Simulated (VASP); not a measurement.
# YB6: the relaxed cell at several levels, part 2 of 3

How close do the usual functionals, with and without dispersion, come to the cell of YB6? The start is a cell from a database of measured crystal structures.

VASP 6.6.1, plane waves and PAW; the level of theory is named at each step.

Still holding for the runs below: This run has no spin polarisation. Its electron count is odd, so without a moment it is a metal by construction. The k-mesh is coarse for a metal.

So far. Step 2 (Relaxation with LDA): It ends with a largest force of 0.001 eV/Å and a pressure of 0.01 GPa. The volume lies -4.7 % from that of the database's start, which holds the thermal and zero-point expansion of its experiment. LDA is known to overbind. The conventional cell has a = 4.047 Å.

The database entry behind the starting cell differs from later determinations by our own check (about 0.3 % long, ideal inner coordinate), so it need not match the best structure at ambient conditions.

## 3. Relaxation with PBEsol

This step: PBEsol; plane waves and PAW (Y_sv, B) (VASP 6.6.1).

PBEsol restores the gradient expansion of exchange and is tuned for the cells of solids.

INCAR reads:

```
SYSTEM = YB6
PREC = Accurate
ENCUT = 520
EDIFF = 1E-06
NELM = 100
ISMEAR = -1
SIGMA = 0.05
LREAL = .FALSE.
ALGO = Normal
GGA = PS
NBANDS = 21
LASPH = .TRUE.
LORBIT = 11
LWAVE = .FALSE.
LCHARG = .FALSE.
KPAR = 8
IBRION = 2
NSW = 60
ISIF = 3
EDIFFG = -0.01
```

POSCAR reads:

```
YB6
1.0
    4.1130000000      0.0000000000      0.0000000000
    0.0000000000      4.1130000000      0.0000000000
    0.0000000000      0.0000000000      4.1130000000
Y B
1 6
Direct
    0.0000000000      0.0000000000      0.0000000000
    0.2070000000      0.5000000000      0.5000000000
    0.5000000000      0.2070000000      0.5000000000
    0.7930000000      0.5000000000      0.5000000000
    0.5000000000      0.7930000000      0.5000000000
    0.5000000000      0.5000000000      0.2070000000
    0.5000000000      0.5000000000      0.7930000000
```

KPOINTS reads:

```
Automatic mesh
0
Gamma
5 5 5
0 0 0
```

The projector-augmented-wave data sets are Y_sv and B (PBE family, release 64).

Command:

```
> mpirun -np 8 vasp_std
```

The log of the run:

```text
[banner, memory and clock lines left out]
running    8 mpi-ranks, on    1 nodes
 distrk:  each k-point on    1 cores,    8 groups
 distr:  one band on    1 cores,    1 groups

 POSCAR found type information on POSCAR Y B
 POSCAR found :  2 types and       7 ions
 [... a notice as in an earlier step ...]

 [... a notice as in an earlier step ...]

 LDA part: xc-table for (Slater+PW92), standard interpolation
 POSCAR, INCAR and KPOINTS ok, starting setup
 FFT: planning ... GRIDC
 FFT: planning ... GRID_SOFT
 FFT: planning ... GRID
 WAVECAR not read
 entering main loop
       N       E                     dE             d eps       ncg     rms          rms(c)
DAV:   1     0.847968130735E+02    0.84797E+02   -0.14000E+04   420   0.128E+03
DAV:   2    -0.557413352366E+02   -0.14054E+03   -0.13656E+03   566   0.259E+02
DAV:   3    -0.604827570391E+02   -0.47414E+01   -0.46954E+01   680   0.409E+01
DAV:   4    -0.605454666475E+02   -0.62710E-01   -0.62467E-01   571   0.409E+00
DAV:   5    -0.605471312336E+02   -0.16646E-02   -0.16632E-02   562   0.518E-01    0.147E+01
DAV:   6    -0.524070473714E+02    0.81401E+01   -0.13560E+01   549   0.216E+01    0.124E+01
DAV:   7    -0.516261961216E+02    0.78085E+00   -0.77015E+00   609   0.122E+01    0.116E+01
DAV:   8    -0.518209876931E+02   -0.19479E+00   -0.24163E+00   525   0.788E+00    0.173E+00
DAV:   9    -0.515931861618E+02    0.22780E+00   -0.95280E-01   461   0.477E+00    0.286E-01
DAV:  10    -0.515941214727E+02   -0.93531E-03   -0.51485E-02   527   0.125E+00    0.824E-01
DAV:  11    -0.515940230674E+02    0.98405E-04   -0.25544E-03   572   0.267E-01    0.237E-01
DAV:  12    -0.515937850615E+02    0.23801E-03   -0.98754E-04   520   0.157E-01    0.111E-01
DAV:  13    -0.515937746091E+02    0.10452E-04   -0.13193E-04   554   0.666E-02    0.155E-02
DAV:  14    -0.515937743965E+02    0.21251E-06   -0.42538E-06   521   0.129E-02
   1 F= -.51593774E+02 E0= -.51585423E+02  d E =-.515938E+02
 curvature:   0.00 expect dE= 0.000E+00 dE for cont linesearch  0.000E+00
 trial: gam= 0.00000 g(F)=  0.139E+01 g(S)=  0.106E-01 ort = 0.000E+00 (trialstep = 0.100E+01)
 search vector abs. value=  0.140E+01
 bond charge predicted
       N       E                     dE             d eps       ncg     rms          rms(c)
DAV:   1    -0.512411001038E+02    0.35267E+00   -0.10341E+02   430   0.542E+01    0.476E+00
DAV:   2    -0.507718902338E+02    0.46921E+00   -0.31369E+00   529   0.104E+01    0.226E+00
DAV:   3    -0.506330167069E+02    0.13887E+00   -0.54926E-01   445   0.395E+00    0.989E-01
DAV:   4    -0.506377100775E+02   -0.46934E-02   -0.63001E-02   570   0.130E+00    0.700E-01
DAV:   5    -0.506383034198E+02   -0.59334E-03   -0.23677E-03   634   0.231E-01    0.941E-02
DAV:   6    -0.506382363864E+02    0.67033E-04   -0.39909E-04   512   0.119E-01    0.354E-02
DAV:   7    -0.506382416857E+02   -0.52993E-05   -0.24160E-05   515   0.353E-02    0.479E-03
DAV:   8    -0.506382412768E+02    0.40896E-06   -0.15777E-06   363   0.715E-03
   2 F= -.50638241E+02 E0= -.50630700E+02  d E =0.955533E+00
[...]
3 F= -.51811250E+02 E0= -.51801519E+02  d E =-.217475E+00
[...]
4 F= -.51811326E+02 E0= -.51801655E+02  d E =-.217551E+00
[...]
5 F= -.51825961E+02 E0= -.51816522E+02  d E =-.146353E-01
[...]
6 F= -.51827980E+02 E0= -.51818475E+02  d E =-.166548E-01
[...]
7 F= -.51827974E+02 E0= -.51818464E+02  d E =-.166487E-01
[...]
8 F= -.51827706E+02 E0= -.51818365E+02  d E =0.268647E-03
 trial-energy change:    0.000269  1 .order    0.000269   -0.000560    0.001098
 step:   0.2754(harm=  0.2754)  dis= 0.00065  next Energy=   -51.828069 (dE=-0.944E-04)
 bond charge predicted
       N       E                     dE             d eps       ncg     rms          rms(c)
DAV:   1    -0.518281632703E+02   -0.45768E-03   -0.15433E-02   430   0.650E-01    0.573E-02
DAV:   2    -0.518280867160E+02    0.76554E-04   -0.44729E-04   501   0.121E-01    0.264E-02
DAV:   3    -0.518280685578E+02    0.18158E-04   -0.82173E-05   475   0.443E-02    0.561E-03
DAV:   4    -0.518280686389E+02   -0.81098E-07   -0.73176E-06   481   0.142E-02
   9 F= -.51828069E+02 E0= -.51818617E+02  d E =-.943727E-04
 curvature:  -0.14 expect dE=-0.245E-05 dE for cont linesearch -0.113E-07
 trial: gam=-0.00156 g(F)=  0.213E-06 g(S)=  0.173E-04 ort =-0.751E-05 (trialstep = 0.708E+00)
 search vector abs. value=  0.175E-04
 reached required accuracy - stopping structural energy minimisation
```

It took 25 s on 8 MPI ranks of Intel Xeon 6975P-C (Granite Rapids), shared host; peak memory 1.7 GiB; 3.2 min of CPU time.

OUTCAR, selected parts (step 3):

```text
The static configuration has the point symmetry O_h .

 Found     10 irreducible k-points:

   NELECT =      29.0000    total number of electrons

 E-fermi :   6.5063

 k-point     1 :       0.0000    0.0000    0.0000
  band No.  band energies     occupation
    ...
     10      -0.5509      2.00000
     11      -0.5509      2.00000
     12       4.5405      2.00000
     13       4.5405      2.00000
     14       4.5405      2.00000
     15       7.5534      0.00000
     16       7.5534      0.00000
     17       7.6359      0.00000
     18       7.6359      0.00000
     19       7.6359      0.00000
    ...

 k-point     2 :       0.2000    0.0000    0.0000
  band No.  band energies     occupation
    ...
     11       1.0615      2.00000
     12       3.6587      2.00000
     13       3.6587      2.00000
     14       4.7282      2.00000
     15       5.4634      2.00000
     16       7.9115      0.00000
     17       8.4171      0.00000
     18       8.4171      0.00000
     19       9.0829      0.00000
     20       9.5187      0.00000
    ...

  Total       -0.0289312     -0.0289312     -0.0289312      0.0000000     -0.0000000     -0.0000000
  in kB       -0.6833972     -0.6833972     -0.6833972      0.0000000     -0.0000000     -0.0000000
  external PRESSURE =      -0.6833972 kB  Pullay stress =       0.0000000 kB

  energy-cutoff  :      520.00
  volume of cell :       67.83
      direct lattice vectors                 reciprocal lattice vectors
     4.078194866  0.000000000 -0.000000000     0.245206527  0.000000000 -0.000000000
    -0.000000000  4.078194866 -0.000000000    -0.000000000  0.245206527 -0.000000000
     0.000000000  0.000000000  4.078194866     0.000000000  0.000000000  0.245206527

 POSITION                                       TOTAL-FORCE (eV/Angst)
 -----------------------------------------------------------------------------------
      0.00000      0.00000     -0.00000         0.000000     -0.000000      0.000000
      0.81118      2.03910      2.03910        -0.000859     -0.000000      0.000000
      2.03910      0.81118      2.03910         0.000000     -0.000859      0.000000
      3.26702      2.03910      2.03910         0.000859     -0.000000      0.000000
      2.03910      3.26702      2.03910        -0.000000      0.000859      0.000000
      2.03910      2.03910      0.81118        -0.000000     -0.000000     -0.000859
      2.03910      2.03910      3.26702         0.000000     -0.000000      0.000859
 -----------------------------------------------------------------------------------
    total drift:                                0.000000      0.000000      0.000000

  FREE ENERGIE OF THE ION-ELECTRON SYSTEM (eV)
  ---------------------------------------------------
  free  energy   TOTEN  =       -51.8280686389 eV

  energy  without entropy=      -51.8091645949  energy(sigma->0) =      -51.81861662

 total charge
# of ion       s       p       d       f       tot
--------------------------------------------------
    1        2.102   6.181   0.910   0.057   9.251
    2        0.702   1.408   0.000   0.000   2.110
    3        0.702   1.408   0.000   0.000   2.110
    4        0.702   1.408   0.000   0.000   2.110
    5        0.702   1.408   0.000   0.000   2.110
    6        0.702   1.408   0.000   0.000   2.110
    7        0.702   1.408   0.000   0.000   2.110
--------------------------------------------------
tot          6.314  14.631   0.910   0.057  21.912

[... 8 parts as in an earlier step ...]

[... 5 further parts left out ...]
```

The PAW data sets were made with PBE, which is usual practice but a small mismatch for other functionals.

The steps of the relaxation:

```csv
step,energy less that of the first step (eV),largest force (eV/Å),pressure (GPa),volume (Å³)
1,0.0000,2.1893,-1.65,69.58
2,0.9555,5.7085,-0.40,68.55
3,-0.2175,0.0789,-3.65,69.25
4,-0.2176,0.0324,-3.63,69.26
5,-0.2322,0.0551,1.26,67.31
6,-0.2342,0.0480,-0.03,67.80
7,-0.2342,0.0478,-0.12,67.83
8,-0.2339,0.0949,0.02,67.82
9,-0.2343,0.0009,-0.07,67.83
```

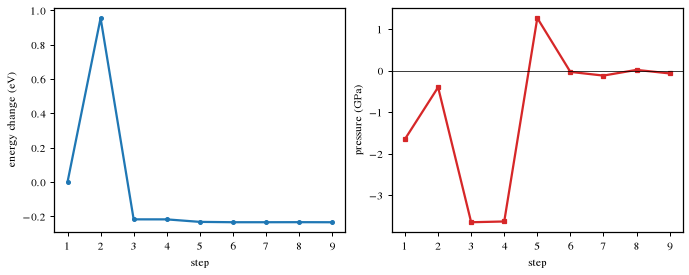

Energy and pressure along the relaxation.

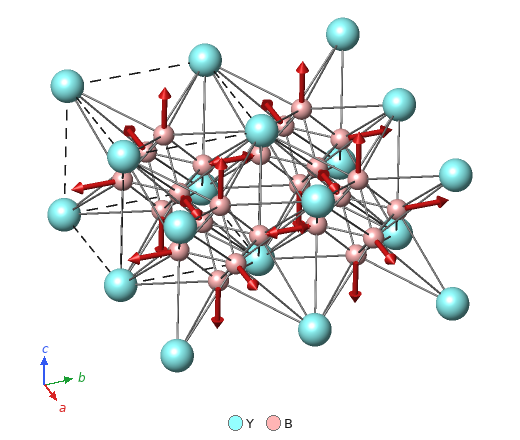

Displacements in the relaxation, exaggerated, measured against the changing cell; the longest in the cell stands for 0.03 Å. 2×2×1 cells are drawn. Some periodic images of atoms are drawn too.

```csv
"conventional cell, symmetrised",before,after,change
a (Å),4.113,4.078,-0.8 %
b (Å),4.113,4.078,-0.8 %
c (Å),4.113,4.078,-0.8 %
volume (Å³/atom),9.94,9.69,-2.5 %
```

The atoms that moved most (Å, as changes of fractional coordinates times the final cell):

```csv
atom,dx,dy,dz,length
B2,-0.033,0.000,0.000,0.033
B3,0.000,-0.033,0.000,0.033
B6,0.000,0.000,-0.033,0.033
B4,0.033,0.000,0.000,0.033
B7,0.000,0.000,0.033,0.033
B5,0.000,0.033,0.000,0.033
```

Final coordinates:

```cif
data_structure
_symmetry_space_group_name_H-M 'P 1'
_symmetry_Int_Tables_number 1
_cell_length_a 4.0782
_cell_length_b 4.0782
_cell_length_c 4.0782
_cell_angle_alpha 90.000
_cell_angle_beta 90.000
_cell_angle_gamma 90.000
_cell_volume 67.83
loop_
_atom_site_label
_atom_site_type_symbol
_atom_site_fract_x
_atom_site_fract_y
_atom_site_fract_z
_atom_site_occupancy
Y1 Y 0.00000 0.00000 0.00000 1
B2 B 0.19891 0.50000 0.50000 1
B3 B 0.50000 0.19891 0.50000 1
B4 B 0.80109 0.50000 0.50000 1
B5 B 0.50000 0.80109 0.50000 1
B6 B 0.50000 0.50000 0.19891 1
B7 B 0.50000 0.50000 0.80109 1
```

Numbers from this step:

- free energy (TOTEN): -51.8281 eV
- energy at zero smearing: -51.8186 eV
- Fermi energy: 6.506 eV
- pressure: -0.06834 GPa
- SCF cycles over all ionic steps: 65

It ends at 9.690 Å³/atom, -2.5 % from the start, with -0.07 GPa left. The conventional cell has a = 4.078 Å.

## 4. Relaxation with r2SCAN

This step: r2SCAN; plane waves and PAW (Y_sv, B) (VASP 6.6.1).

r2SCAN adds the kinetic-energy density, costs more than a GGA and is run with LASPH.

INCAR: that of step 3 with these lines changed.

```diff
@@ -9,5 +9,5 @@
 ALGO = Normal
-GGA = PS
+METAGGA = R2SCAN
+LASPH = .TRUE.
 NBANDS = 21
-LASPH = .TRUE.
 LORBIT = 11
```

POSCAR is that of step 3.

KPOINTS is that of step 3.

Command:

```
> mpirun -np 8 vasp_std
```

The log of the run:

```text
[banner, memory and clock lines left out]
running    8 mpi-ranks, on    1 nodes
[...]
[... a notice as in an earlier step ...]

 [... a notice as in an earlier step ...]

 LDA part: xc-table for (None), standard interpolation
 POSCAR, INCAR and KPOINTS ok, starting setup
[...]
entering main loop
       N       E                     dE             d eps       ncg     rms          rms(c)
DAV:   1     0.679471419635E+02    0.67947E+02   -0.14387E+04   420   0.132E+03
DAV:   2    -0.758918551618E+02   -0.14384E+03   -0.13972E+03   574   0.267E+02
DAV:   3    -0.807732722566E+02   -0.48814E+01   -0.48297E+01   680   0.418E+01
DAV:   4    -0.808443361538E+02   -0.71064E-01   -0.70599E-01   579   0.436E+00
[...]
DAV:  12    -0.673558487085E+02    0.78549E-04   -0.44549E-04   521   0.121E-01    0.278E-02
DAV:  13    -0.673558511293E+02   -0.24207E-05   -0.49725E-05   515   0.479E-02    0.226E-02
DAV:  14    -0.673558503545E+02    0.77476E-06   -0.63849E-06   526   0.142E-02
   1 F= -.67355850E+02 E0= -.67347502E+02  d E =-.673559E+02
[... from here on, the cycles between the ionic steps are left out ...]
   2 F= -.66385612E+02 E0= -.66378364E+02  d E =0.970238E+00
   3 F= -.67564773E+02 E0= -.67554833E+02  d E =-.208923E+00
   4 F= -.67564927E+02 E0= -.67555072E+02  d E =-.209076E+00
   5 F= -.67573438E+02 E0= -.67563687E+02  d E =-.851188E-02
   6 F= -.67574634E+02 E0= -.67564851E+02  d E =-.970732E-02
   7 F= -.67574481E+02 E0= -.67564844E+02  d E =0.152494E-03
   8 F= -.67574695E+02 E0= -.67564962E+02  d E =-.608532E-04
[...]
reached required accuracy - stopping structural energy minimisation
```

It took 52 s on 8 MPI ranks; peak memory 1.7 GiB.

OUTCAR, selected parts (step 4):

```text
  Total        0.0040381      0.0040381      0.0040381     -0.0000000      0.0000000     -0.0000000
  in kB        0.0945150      0.0945150      0.0945150     -0.0000000      0.0000000     -0.0000000
  external PRESSURE =       0.0945150 kB  Pullay stress =       0.0000000 kB

 POSITION                                       TOTAL-FORCE (eV/Angst)
 -----------------------------------------------------------------------------------
      0.00000      0.00000      0.00000         0.000000      0.000000      0.000000
      0.81421      2.04534      2.04534        -0.000119     -0.000000     -0.000000
      2.04534      0.81421      2.04534         0.000000     -0.000119     -0.000000
      3.27647      2.04534      2.04534         0.000119      0.000000      0.000000
      2.04534      3.27647      2.04534        -0.000000      0.000119      0.000000
      2.04534      2.04534      0.81421         0.000000      0.000000     -0.000119
      2.04534      2.04534      3.27647        -0.000000     -0.000000      0.000119
 -----------------------------------------------------------------------------------
    total drift:                               -0.000000     -0.000000     -0.000000

  FREE ENERGIE OF THE ION-ELECTRON SYSTEM (eV)
  ---------------------------------------------------
  free  energy   TOTEN  =       -67.5746947624 eV

  energy  without entropy=      -67.5552301688  energy(sigma->0) =      -67.56496247

[... 2 parts as in an earlier step ...]

[... 2 further parts left out ...]
[key lines of the parts left out:]
E-fermi :   6.7419
```

Step by step:

```csv
step,energy less that of the first step (eV),largest force (eV/Å),pressure (GPa),volume (Å³)
1,0.0000,2.1888,-0.08,69.58
2,0.9702,5.6050,-1.28,69.53
3,-0.2089,0.0605,-2.83,69.56
4,-0.2091,0.0016,-2.78,69.56
5,-0.2176,0.0522,0.95,68.08
6,-0.2188,0.0381,-0.05,68.46
7,-0.2186,0.0712,0.10,68.44
8,-0.2188,0.0001,0.01,68.45
```

```csv
"conventional cell, symmetrised",before,after,change
a (Å),4.113,4.091,-0.5 %
b (Å),4.113,4.091,-0.5 %
c (Å),4.113,4.091,-0.5 %
volume (Å³/atom),9.94,9.78,-1.6 %
```

The atoms that moved most (Å, as changes of fractional coordinates times the final cell):

```csv
atom,dx,dy,dz,length
B2,-0.033,0.000,0.000,0.033
B3,0.000,-0.033,0.000,0.033
B4,0.033,0.000,0.000,0.033
B5,0.000,0.033,0.000,0.033
B7,0.000,0.000,0.033,0.033
B6,0.000,0.000,-0.033,0.033
```

The relaxed structure:

```xyz
7
Lattice="4.0907 0.0000 0.0000 0.0000 4.0907 0.0000 0.0000 0.0000 4.0907" Properties=species:S:1:pos:R:3 pbc="T T T"
Y     0.0000    0.0000    0.0000
B     0.8142    2.0453    2.0453
B     2.0453    0.8142    2.0453
B     3.2765    2.0453    2.0453
B     2.0453    3.2765    2.0453
B     2.0453    2.0453    0.8142
B     2.0453    2.0453    3.2765
```

It ends at 9.779 Å³/atom, -1.6 % from the start, with 0.01 GPa left. The conventional cell has a = 4.091 Å.

(Part 2 of 3 ends here.)

[Lines on the potential files, build, host, timing and source positions are cut from VASP's logs without a mark.]

[Logs are printed without paths, hosts, clocks, repeated set-up lines and the standing remarks that a program may print on its own settings, such as how far it seeks lower states.]

[Hosts, paths, dates, database ids (printed as entryN), source tags and the programs' standing remarks are cut or masked in the printed files.]

[A measured line is paired with the nearest computed mode of its activity, which favours agreement.]

[In band tables of VASP the shares of atoms and orbitals are scaled to a sum of 1 inside the atoms' spheres.]
